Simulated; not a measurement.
MnS

The calculation's input:

```
crystal:
  lattice:
    - [3.9535769233, 0.0, 0.0]
    - [-1.9767884617, 3.4238980514, 0.0]
    - [0.0, 0.0, 6.34252886]
  atoms:
    - { symbol: Mn, position: [0.6666666667, 0.3333333333, 0.49884467], spin: 4.0 }
    - { symbol: Mn, position: [0.3333333333, 0.6666666667, 0.99884467], spin: 4.0 }
    - { symbol: S, position: [0.3333333333, 0.6666666667, 0.6261543] }
    - { symbol: S, position: [0.6666666667, 0.3333333333, 0.1261543] }
hamiltonian:
  xc: revpbe
  pseudopotentials: { kind: paw }
magnetization:
  spin_polarized: true
kpoints:
  mp_grid: { grid: [8, 8, 4] }
scf:
  occupations: { method: fermi_dirac, width: 0.05 }
output:
  forces: true
  stress: true
  write_density: true
  write_potential: true
  elf: true
  volumetric_format: npy
relax:
  f_tol: 0.01
  max_steps: 40
  cell: { stress_tol: 0.05 }
```

Launched as:

```sh
dft run input.yaml --threads 2 --pin off --max-ram 5632MiB --backend cpu --events-out ev --progress --plain --runs-dir out
```

Below, planes, directions and counts refer to the conventional cell (a = 4.05 Å, b = 4.05 Å, c = 6.53 Å, α = 90.00°, β = 90.00°, γ = 120.00°).

The fields are those of the run's last geometry, not of the input's.

Space group P6₃mc; a structure from a database of computed crystals, not necessarily the ambient phase; the SCF solution may not be the lowest one; the program warned that another magnetic order may lie lower; spin-polarised.

Theory: Kohn-Sham DFT of a periodic cell, revPBE, built-in PAW.

Core electrons are frozen (PAW), and the valence fields are smoothed inside the atomic spheres.

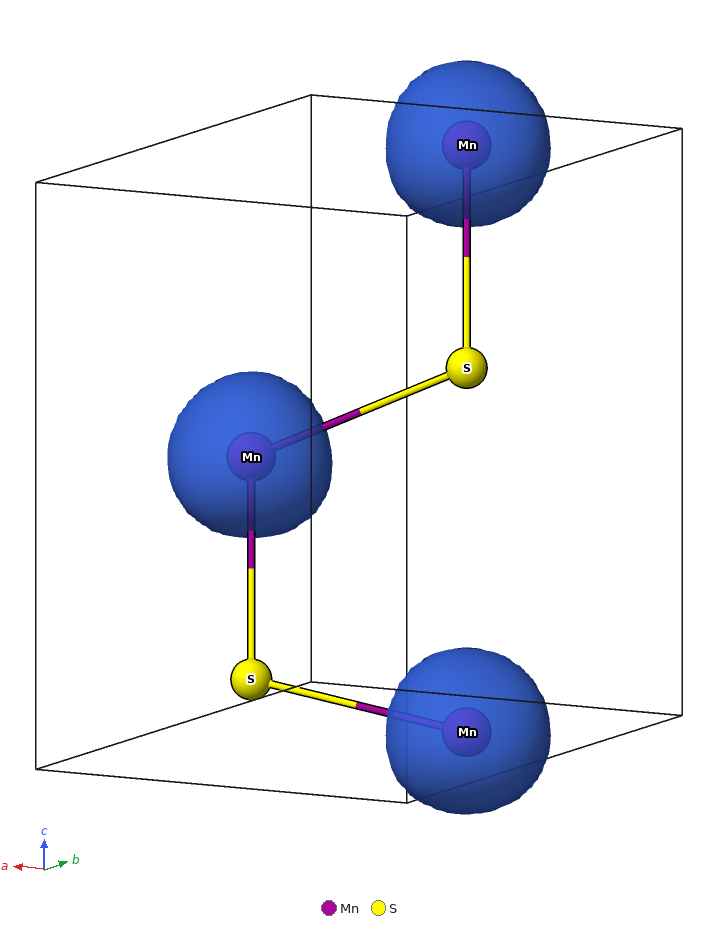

Figure 1. Isosurfaces of the spin density (up minus down) at +0.3 (blue) and −0.3 e/Å³ (red), seen at an oblique angle. Sticks mark near contacts.

Question: Where is the spin, and how is it ordered?

Answer: The spin density sits on Mn: +4.3 μB (×2) in one cell of 4 atoms, with smaller moments on other sites: S (up to +0.12 μB): parallel moments (a ferromagnetic arrangement) in this solution. The cell of the calculation (4 atoms) carries 10.0 μB of net spin moment. Only one sign reaches the isovalue.

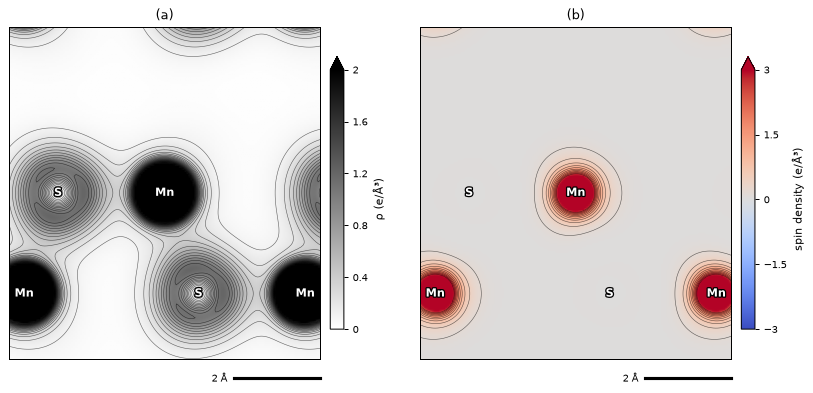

Figure 2. (a) valence charge density (pseudo); (b) spin density (up minus down) on the (110) plane of the conventional cell.

Question: Read the bonding off the picture.

Answer: The section cuts through Mn and S sites. Mn–S (2.47 Å): ρ at the midpoint is about 0.42 e/Å³. Between the atoms the lowest density in this plane is 0.009 e/Å³.

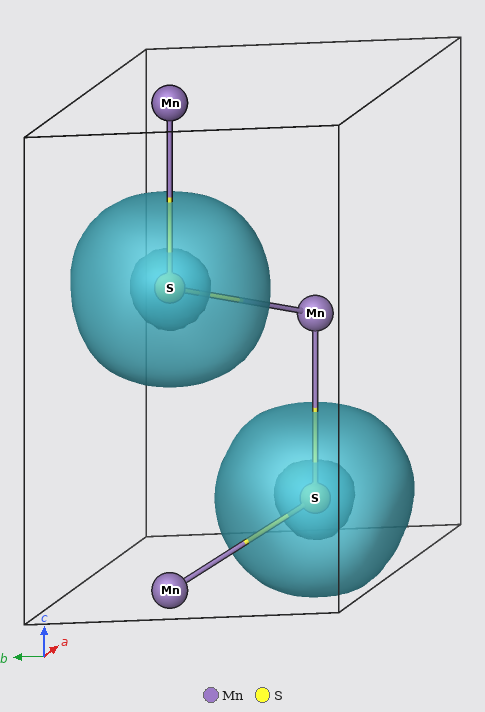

Figure 3. Isosurface of the ELF at 0.65 (cyan), seen at an oblique angle. Only the valence region is drawn (cores and ρ < 0.01 e/Å³ removed). Sticks mark near contacts.

Question: Where are the electrons localised?

Answer: The surface consists of two regions wrapped around S (the valence shell of each), counted in one cell of 4 atoms. Any copies at cell faces, edges or corners count once. Profiles from the grid: Mn–S (2.47 Å): the ELF peaks at about 0.90 in the valence shell of S, 0.8 Å from its nucleus, and is about 0.50 at the midpoint.

Timing: the revPBE cell relaxation behind this (4 atoms in its input) took 27 s (wall time) on 2 threads of Intel Xeon Platinum 8488C (Sapphire Rapids), with a peak memory of 0.51 GiB. The host was shared, so the time is rough. The program was a development build.
